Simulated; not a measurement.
# Which axis? Three views of ScFeGe

ScFeGe (space group Amm2, No. 38), with a = 3.621 Å, b = 11.321 Å and c = 6.583 Å. The picture shows the structure after relaxing cell and atoms with PBEsol.

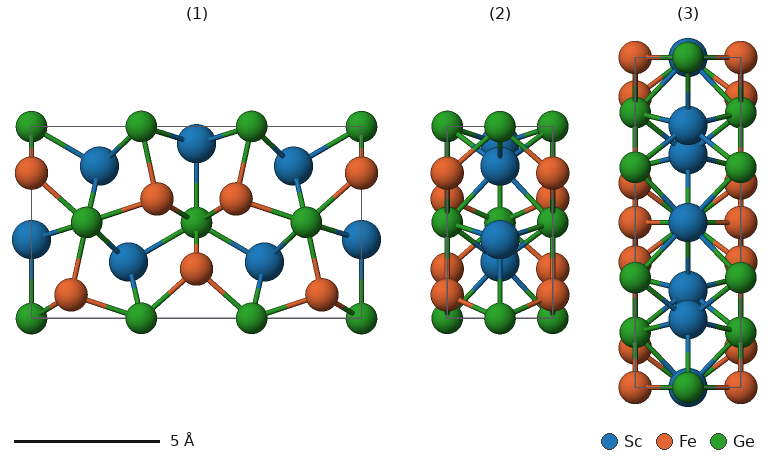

## Exercises

1. Panel (1) looks down which axis?
2. Panel (2) looks down which axis?
3. Panel (3) looks down which axis?

## Answers

1. Down a: its outline is spanned by b and c (11.32 by 6.58 Å), which the scale bar confirms.
2. Down b: its outline is spanned by a and c (3.62 by 6.58 Å), which the scale bar confirms.
3. Down c: its outline is spanned by a and b (3.62 by 11.32 Å), which the scale bar confirms.

Atoms that lie behind one another merge in such a view: the 38 balls drawn show at 25 places down a, 21 places down b and 29 places down c.

Whether ScFeGe takes this structure at room conditions isn't tested here.

Cost of the run (cell relaxation, PBEsol, spin-polarised, ScFeGe, 9 atoms, k-mesh 6×6×6, cutoff 420 eV): 18 min of wall time on 4 threads of Intel Xeon Platinum 8259CL at 2.50GHz (Skylake/Cascade Lake), shared host.
